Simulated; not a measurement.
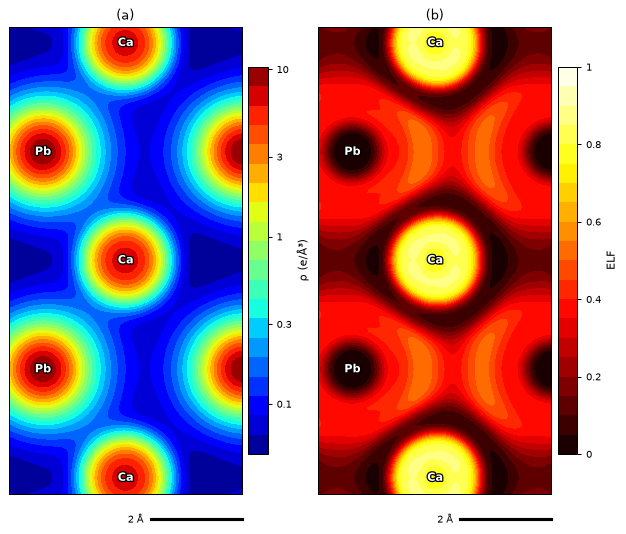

Figure. CaPb. (a) valence electron density; (b) ELF on the (11̄0) plane of the conventional cell.

Space group P4mm; a structure from a database of computed crystals, not necessarily the ambient phase; changed on purpose from its base cell (mode 6 frozen in at -0.339 Å, equal normal strain along x, y and z -0.0250); not relaxed (largest force 1.8 eV/Å); computed pressure about 7 GPa in this cell.

Method: DFT LDA, scalar-relativistic, plane waves, PAW.

In a PAW calculation such maps are meaningful between the atoms, not at the nuclei.

Input

```
crystal:
  lattice:
    - [3.3816920808, 0.0, 0.0]
    - [0.0, 3.3816920808, 0.0]
    - [0.0, 0.0, 4.4140575486]
  atoms:
    - { symbol: Ca, position: [0.0, 0.0, -0.074880084] }
    - { symbol: Pb, position: [0.5, 0.5, 0.5144838031] }
basis:
  ecutwfc: 420
kpoints:
  mp_grid: { grid: [14, 14, 10] }
hamiltonian:
  xc: lda
scf:
  occupations: { method: gaussian, width: 0.15 }
output:
  forces: true
  stress: true
  eigenvalues: true
  write_density: true
  write_potential: true
  elf: true
  volumetric_format: npy
```

Command:

```sh
dft run input.yaml --threads 1 --pin off --max-ram 2048MiB --backend cpu --events-out ev --progress --plain --runs-dir out
```

Below, planes, directions and counts refer to the conventional cell (a = 3.38 Å, b = 3.38 Å, c = 4.41 Å, α = 90.00°, β = 90.00°, γ = 90.00°).

**Interpret the plot.**

The section cuts through Ca and Pb sites.
Ca–Pb (3.00 Å): ρ at the midpoint is about 0.2 e/Å³, with its minimum of 0.18 e/Å³ about 1.4 Å from Ca; the ELF is about 0.30 at the midpoint.
Between the atoms the lowest density in this plane is 0.05 e/Å³.
The features right at Ca lie inside the PAW spheres, where the map follows smoothed inner orbitals and isn't to be read closely.

Timing: the LDA single point behind this (2 atoms in its input) needed 20 s on one thread of Arm Neoverse V2, with a peak memory of 0.44 GiB. The host was shared, and the program was a development build.
